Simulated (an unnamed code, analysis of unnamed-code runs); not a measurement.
# Formation energy and levels of the vacancy V_Na in NaF (Fm-3m)

Wanted: the transition levels of a vacancy in NaF (Fm-3m), from a cell of 54 host atoms with 1 Na taken out.

Main program and level: unnamed code; place-levels on PBEsol runs: charge-transition levels and formation energies with image-charge correction and potential alignment at the atomic sites; PAW set soft_1.

**1. The starting structure**

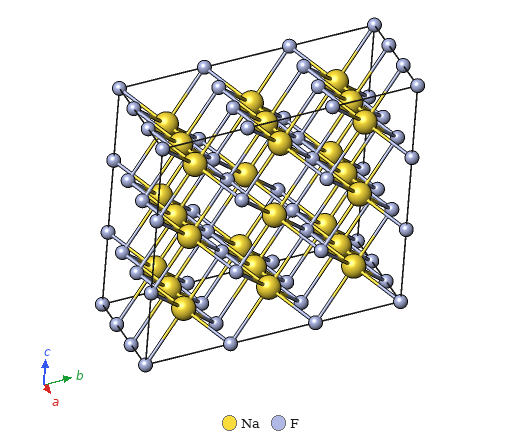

The cell as given, slightly off an axis (sodium yellow, fluorine light blue). Bonds to atoms that aren't drawn are left out. Some periodic images of atoms are drawn too.

The cell holds 53 atoms: 26 Na and 27 F. Its edges and angles: a = 9.817 Å, b = 9.817 Å, c = 9.817 Å, α = 60.0°, β = 60.0°, γ = 60.0°. It derives from NaF (space group Fm-3m). Nearest the centre at fractional (0.667, 0.667, 0.333): F28 at 2.31 Å, F32 at 2.31 Å, F44 at 2.31 Å, F34 at 2.31 Å, F50 at 2.31 Å, F46 at 2.31 Å, Na35 at 3.27 Å, Na47 at 3.27 Å.

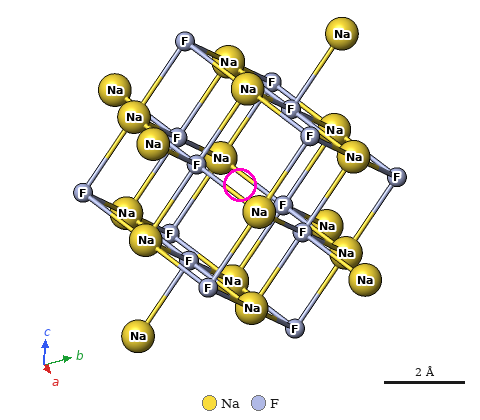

The atoms within 5 Å of the centre. A ring marks the centre wherever it is empty.

As a file:

```xyz
53
Lattice="0.0000 6.9417 6.9417 6.9417 0.0000 6.9417 6.9417 6.9417 0.0000" Properties=species:S:1:pos:R:3 pbc="T T T"
Na    0.0000    0.0000    0.0000
F     2.3139    2.3139    2.3139
Na    2.3139    2.3139    0.0000
F     4.6278    4.6278    2.3139
Na    4.6278    4.6278    0.0000
F     6.9417    6.9417    2.3139
Na    2.3139    0.0000    2.3139
F     4.6278    2.3139    4.6278
Na    4.6278    2.3139    2.3139
F     6.9417    4.6278    4.6278
Na    6.9417    4.6278    2.3139
F     9.2556    6.9417    4.6278
Na    4.6278    0.0000    4.6278
F     6.9417    2.3139    6.9417
Na    6.9417    2.3139    4.6278
F     9.2556    4.6278    6.9417
Na    9.2556    4.6278    4.6278
F    11.5695    6.9417    6.9417
Na    0.0000    2.3139    2.3139
F     2.3139    4.6278    4.6278
Na    2.3139    4.6278    2.3139
F     4.6278    6.9417    4.6278
Na    4.6278    6.9417    2.3139
F     6.9417    9.2556    4.6278
Na    2.3139    2.3139    4.6278
F     4.6278    4.6278    6.9417
Na    4.6278    4.6278    4.6278
F     6.9417    6.9417    6.9417
Na    6.9417    6.9417    4.6278
F     9.2556    9.2556    6.9417
Na    4.6278    2.3139    6.9417
F     6.9417    4.6278    9.2556
Na    6.9417    4.6278    6.9417
F     9.2556    6.9417    9.2556
Na    9.2556    6.9417    6.9417
F    11.5695    9.2556    9.2556
Na    0.0000    4.6278    4.6278
F     2.3139    6.9417    6.9417
Na    2.3139    6.9417    4.6278
F     4.6278    9.2556    6.9417
Na    4.6278    9.2556    4.6278
F     6.9417   11.5695    6.9417
Na    2.3139    4.6278    6.9417
F     4.6278    6.9417    9.2556
Na    4.6278    6.9417    6.9417
F     6.9417    9.2556    9.2556
Na    6.9417    9.2556    6.9417
F     9.2556   11.5695    9.2556
Na    4.6278    4.6278    9.2556
F     6.9417    6.9417   11.5695
F     9.2556    9.2556   11.5695
Na    9.2556    9.2556    9.2556
F    11.5695   11.5695   11.5695
```

Known beforehand: the electronic dielectric constant, 1.89, and the static one, 5.29, from a response run on this crystal (DFPT, PBEsol) at that run's own cell.

The cell's shortest repeat is 9.8 Å.

**2. The runs of each charge state**

A transition level is the Fermi level at which two charge states cost the same, so each charge needs its own total energy, at its own relaxed structure.

Each atom starts 0.05 Å or so off its site in a random direction: a symmetric start keeps its symmetry, and would miss off-centre moves and Jahn–Teller distortions. Forces are taken at the zone centre alone. The cell holds 1 electron more than the neutral one, with a uniform background that keeps it neutral on the whole.

The sampling was tested on the host first: at the k-points planned (1x1x1 Gamma-centred) its energy lies 0.003 eV an atom from the dense-mesh value, under the bound of 0.02 eV set for this test; that bounds the host's error, not the defect's.

One of the inputs; charge, spin and start change from state to state.

qm1.relax_smeared/input.yaml reads:

```yaml
crystal:
  lattice:
    - [0.0, 2.31390777, 2.31390777]
    - [2.31390777, 0.0, 2.31390777]
    - [2.31390777, 2.31390777, 0.0]
  atoms:
    - { symbol: Na, position: [0.0, 0.0, 0.0] }
    - { symbol: F, position: [0.5, 0.5, 0.5] }
  supercell: [3, 3, 3]
  defects: [{ vacancy: 50 }]
total_charge: -1
basis:
  ecutwfc: 420
  xc_grid: 2
hamiltonian:
  xc: pbesol
  pseudopotentials: { kind: paw, paw: { folder: soft_1 }, xc_functional: pbe }
kpoints:
  mp_grid: { grid: [1, 1, 1] }
scf:
  occupations: { method: fermi_dirac, width: 0.01 }
  max_iter: 60
output:
  forces: true
  charged_corrections: { epsilon: 1.89, static_epsilon: 5.29 }
relax:
  f_tol: 0.01
  max_steps: 80
  random_displacement: { amplitude: 0.05, seed: 9083 }
checkpoint:
  write: "../qm1.relax_smeared.run"
  compress: false
  write_wavefunctions: true
  write_every: 100000
```

Started as:

```
> dft run input.yaml --threads 4 --pin off --max-ram 7536MiB --backend cpu --events-out ev --progress --plain --runs-dir out
```

The run of this state that the levels use, under PBEsol:

qm1.point/input.yaml reads:

```yaml
crystal:
  checkpoint: "../qm1.relax_smeared.run"
  host: checkpoint
total_charge: -1
basis:
  ecutwfc: 420
  xc_grid: 2
hamiltonian:
  xc: pbesol
  pseudopotentials: { kind: paw, paw: { folder: soft_1 }, xc_functional: pbe }
kpoints:
  mp_grid: { grid: [1, 1, 1] }
scf:
  occupations: { method: fermi_dirac, width: 0.01 }
  max_iter: 60
output:
  forces: true
  eigenvalues: true
  charged_corrections:
    epsilon: 1.89
    static_epsilon: 5.29
    defect_position: [0.666667, 0.666667, 0.333333]
  eigenstates: { localisation: true }
  populations: true
  band_densities: [{ bands: [v1, v1] }, { bands: [c1, c1] }]
  write_density: true
  write_potential: true
  volumetric_format: npy
checkpoint:
  read: "../qm1.relax_smeared.run"
  write: "../qm1.point.run"
  compress: false
  write_wavefunctions: false
  write_every: 100000
```

Relaxations under PBEsol at the zone centre alone; times on 4 threads of Arm Neoverse V1, shared host:

| charge | moment (μB) | occupations | outcome | steps | largest displacement against the far atoms (Å) | time |
| --- | --- | --- | --- | --- | --- | --- |
| −1 | 0 | fermi-dirac | converged | 4 | 0.16 | 18 s |
| 0 | 1 | fermi-dirac | converged | 4 | 0.15 | 86 s |

Single points under PBEsol at the zone centre alone; times on 4 threads of Arm Neoverse V1, shared host:

| charge | moment (μB) | occupations | outcome | time |
| --- | --- | --- | --- | --- |
| −1 | 0 | fermi-dirac | converged | 4 s |
| 0 | 1 | fermi-dirac | converged | 17 s |

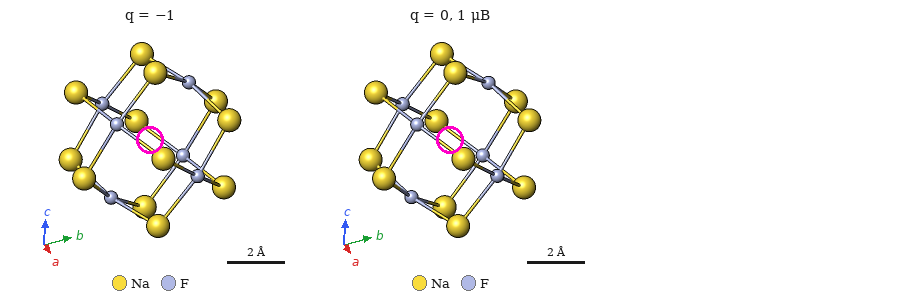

The structures near the centre after relaxation with PBEsol, by charge. A ring marks the centre wherever it is empty.

Distances (Å) from the ideal centre to the nearest atoms after relaxation with PBEsol:

| charge | moment (μB) | 1. | 2. | 3. | 4. | 5. | 6. |
| --- | --- | --- | --- | --- | --- | --- | --- |
| −1 | 0 | F 2.47 | F 2.47 | F 2.47 | F 2.47 | F 2.47 | F 2.47 |
| 0 | 1 | F 2.46 | F 2.46 | F 2.46 | F 2.46 | F 2.46 | F 2.47 |

**3. Levels against the band edges, PBEsol**

A charged cell interacts with its images and the background, and its potential has another zero than the host's. place-levels removes the first by a point-charge model, screened by the static dielectric constant since the ions have relaxed around the charge, and the second by comparing potentials at atoms far from the defect.

The host is a run of the defect-free crystal in the same cutoffs, grids and k-points, so that basis and sampling errors cancel in part in the differences. The host is run in a cell of 2 atoms on a matching mesh. Its band edges are searched through the zone by a band path, so the gap is smaller than, or equal to, that on the mesh. Chemical potentials are energies per atom of Na (bcc), run with the same functional and cutoff.

levels.point.yaml reads:

```yaml
host:
  run: host.point.run
states: [qm1.point.run, q0_M1.point.run]
geometry_from:
  qm1.point.run: qm1.relax_smeared.run
  q0_M1.point.run: q0_M1.relax_smeared.run
chemical_potentials:
  Na:
    energy: -1475.868459
    dataset: <sha256 of the dataset>
epsilon: 1.89
static_epsilon: 5.29
vertical:
  - { from: qm1.point.run, to: qm1.point_neutral.run }
```

Started as:

```
> dft place-levels levels.point.yaml -- --threads 4 --pin off --max-ram 7536MiB
```

Numbers of over 12 decimals in the logs are rounded to 6 here.

What it wrote:

```text
[... repeated set-up lines and file paths are left out, and long positions are rounded to six places ...]
(0/-1) 0.488 eV above the valence edge, 5.708 eV under the conduction edge
formation energy of charge 0: +6.146 eV with the Fermi level at the valence edge
formation energy of charge -1: +6.633 eV with the Fermi level at the valence edge
vertical -1 to 0: no energy, since no alignment is typed
  the change from vertical[0].from (qm1.point.run) to vertical[0].to (qm1.point_neutral.run): by its potential at epsilon 1.89 it stands at 0.667 0.666 0.334, with an rms radius of about 4.7 Å (2.7 2.7 2.7 Å across the planes of the cell's vectors); [...]
  edges by pbesol, gap 6.195 eV; the host is sampled to repeats of 9.82 Å
  the defect's cells are sampled to repeats of 9.82 Å, like sampling
  charge 0: +0.000 eV for its dipole among its images, +0.000 omitted
  states[1] (q0_M1.point.run): levels filled in part (TS 0.023 eV): its energy is of no whole electron's
  charge -1: -60047.4872 eV with its correction of +0.620 eV, at epsilon 5.29, aligned at sites: -0.1705 eV, mean over 21 atomic sites at or beyond 4.91 Å from the defect at [0.6667, 0.6667, 0.3333], with +0.000000 for the charge's moments and without [...]
  of states[1] (q0_M1.point.run): its only k-point is the zone centre, where a defect's energies can be off by tenths of an eV or more: see "From the zone centre to a mesh" in the quickstart; [...]
  of states[0] (qm1.point.run): it parts from the run at its places by a charge that spreads by about 2.7 Å along one vector (1.4 Å or more is wide), by its potential at epsilon 1.89, taken for that of held ions (one typed too small widens it), where the cell [...]
  of vertical[0].from (qm1.point.run): its only k-point is the zone centre, where a defect's energies can be off by tenths of an eV or more: see "From the zone centre to a mesh" in the quickstart; [...]
  vertical[0].to (qm1.point_neutral.run): levels filled in part (TS 0.021 eV): its energy is of no whole electron's
  of vertical[0].to (qm1.point_neutral.run): its only k-point is the zone centre, where a defect's energies can be off by tenths of an eV or more: see "From the zone centre to a mesh" in the quickstart
```

Elapsed: 0.21 s, on 4 threads of Arm Neoverse V1, shared host.

Levels between the charges placed, in eV above the valence top:

|  | gap (eV) | (0/−1) |
| --- | --- | --- |
| PBEsol | 6.20 | 0.49 |

Corrections by state:

| charge | moment (μB) | image terms and alignment (eV) | band filling (eV) | ε used | over the lowest of its charge, as the program ranks them, band filling apart (eV) |
| --- | --- | --- | --- | --- | --- |
| 0 | 1.0 | 0.000 | - | - | 0.000 |
| −1 | 0.0 | 0.620 | - | 5.29 | 0.000 |

The charged structures listed were also run neutral, and place-levels reads from each pair, by the potential or the spins, how wide the charge is by which they differ; that can be the carrier of either run.

| charge | rms radius (Å) | spread where it is widest against the cell (Å) | wide from (Å) | reading |
| --- | --- | --- | --- | --- |
| −1 | 4.7 | 2.70 | 1.39 | wide |

The neutral runs of these pairs need not share the spin of the lowest neutral state, and very wide values only mean spread over the cell.

From the program's caveats on the states, each cut to its opening words:

- charge 0 (1 μB), −1: its only k-point is the zone centre, where a defect's energies can be off by tenths of an eV or more
- charge 0 (1 μB), −1: its alignment with the host at atomic sites is doubtful: the cell is too small to show whether the defect's potential has decayed: take a larger one
- charge −1: it parts from the run at its places by a charge that spreads by about 2.7 Å along one vector (1.4 Å or more is wide), by its potential at epsilon 1.89, taken [...]

The host's formation energy from the elements is -2.704 eV per atom; it sets how far the chemical potentials can move.

Limit set by the element alone; other compounds of these elements are not counted. Chemical potentials from the elements' reference states: F 0.00 eV, Na -5.41 eV. Formation energy by charge state (F-rich; gap 6.20 eV):

| charge | at valence top (eV) | at conduction bottom (eV) | correction included (eV) |
| --- | --- | --- | --- |
| 0 | 0.74 | 0.74 | 0.00 |
| −1 | 1.23 | -4.97 | 0.62 |

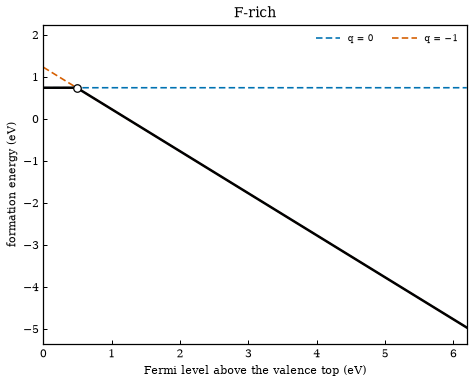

Formation energy against Fermi level; the thick line follows the lowest charge state and circles mark the transition levels.

Limit set by the element alone; other compounds of these elements are not counted. Chemical potentials from the elements' reference states: Na 0.00 eV, F -5.41 eV. Formation energies (Na-rich), with the Fermi level at the valence top and at the conduction bottom (gap 6.20 eV):

| charge | at valence top (eV) | at conduction bottom (eV) | correction included (eV) |
| --- | --- | --- | --- |
| 0 | 6.15 | 6.15 | 0.00 |
| −1 | 6.63 | 0.44 | 0.62 |

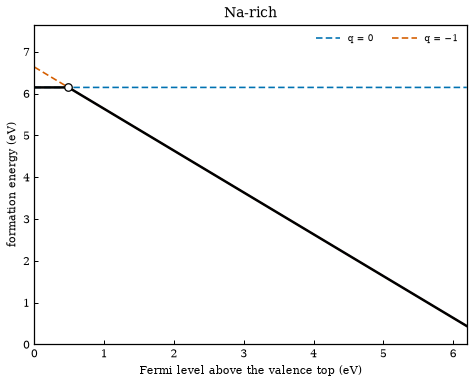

Formation energy against Fermi level; the thick line follows the lowest charge state and circles mark the transition levels.

The charge transition levels (eV, zero at the valence-band top of the host):

|  | conduction bottom | valence top |
| --- | --- | --- |
| V_Na | 6.20 | 0.00 |

|  | level | energy (eV) |
| --- | --- | --- |
| V_Na | (0/−1) | 0.49 |

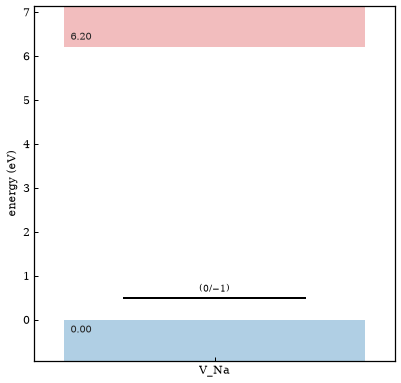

Charge transition levels. Shaded: valence and conduction bands.

**4. Results**

| Quantity | Value |
| --- | --- |
| gap of the host | 6.20 eV (PBEsol) |
| level (0/minus 1) | 0.49 eV above the valence top |
| lowest of the charges placed, just above the valence top (0.02 eV) | 0 |
| lowest of the charges placed, just below the conduction bottom (0.02 eV) | −1 |
| lowest formation energy at mid-gap of the charges run, F-rich | -1.87 eV |
| lowest formation energy at mid-gap of the charges run, Na-rich | 3.54 eV |

**Reading.** Of the charges placed (−1 and 0), the lowest changes at 0.49 eV (0/−1) above the valence top, in a gap of 6.20 eV. (0/−1) lies nearer to a band edge than the share of the finite-size correction in it (0.62 eV), and that correction holds for a localised charge alone. Charges above 0 and below −1 were not placed, so these runs say nothing of levels that involve them. States placed: 0 at 1 μB; −1 at 0 μB. Other spin states or structures, where not listed, weren't placed. The program doubts the alignment of potentials for at least one state, a sign that the cell is small. Keep in mind: sampling at the zone centre alone can move energies of charged and open-shell states by tenths of an eV or more in cells of this size; PBEsol makes the gap too small and tends to spread out bound carriers; where a gas molecule sets a chemical potential or the host's formation energy, its binding is uncorrected.

[Logs are printed without paths, hosts, clocks, repeated set-up lines and the standing remarks that a program may print on its own settings, such as how far it seeks lower states.]

[Hosts, paths, dates, database ids (printed as entryN), source tags and the programs' standing remarks are cut or masked in the printed files.]

[Where a table of states has a column of steps, it counts the stored structures, which are thinned; the runs took as many ionic steps or more.]

[A defect's name tells the site on which it was built; relaxed atoms can leave that site.]

[For some hosts the program warned that the k-mesh of the response run may be too coarse for force constants and the static dielectric constant; such warnings are not shown here.]
